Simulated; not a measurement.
# TiO₂: band edges and thermopower

TiO₂, orthorhombic, space group Pnma (No. 62), with a = 9.389 Å, b = 2.945 Å and c = 4.899 Å. The bands were computed in the unnamed code with PBEsol on 6 × 14 × 10 k-points. The Boltzmann equation is solved for rigid bands with a constant relaxation time τ. The cell was relaxed with the same functional.

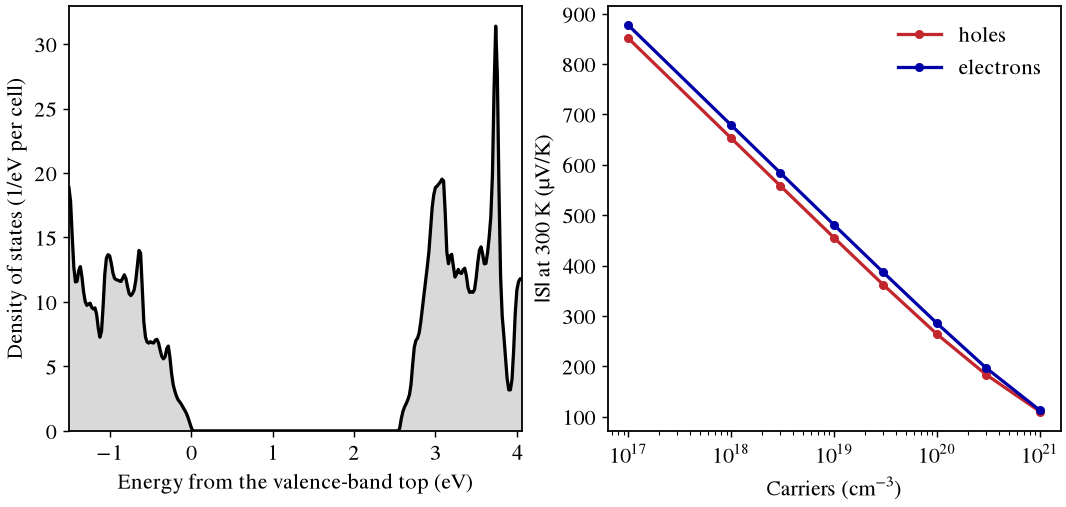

The computed gap is 2.57 eV; gaps from PBEsol are as a rule too small. Within 0.3 eV of the edges of the gap the cell has 0.86 states below and 1.5 above, both spins counted. At 10²⁰ cm⁻³ |S| is 264 µV/K for holes and 285 µV/K for electrons. The count doesn't decide it here: so few carriers feel only the states close to the edge. TiO₂ normally takes another structure (P4₂/mnm).

Wall times in the study that this comes from, which may hold more runs than are used here (unnamed code, PBEsol, TiO2, 12 atoms, cutoff 600 eV), all on 4 threads of Arm Neoverse V2, shared host:

| run | k-mesh | dense mesh | runs | wall time |
| --- | --- | --- | --- | --- |
| SCF | 2×6×4 | – | 1 | 6.5 s |
| cell relaxation | 4×8×6 | – | 2 | 35 s to 3.5 min each |
| SCF, dense-mesh levels and bands, from a saved state | 4×8×6 | 6×14×10 | 1 | 54 s |
| SCF and states at listed k-points, from a saved state | 4×8×6 | – | 3 | 21 to 39 s each |

Each time is that of one step. Some steps read the files of earlier runs, which need not all be listed here.
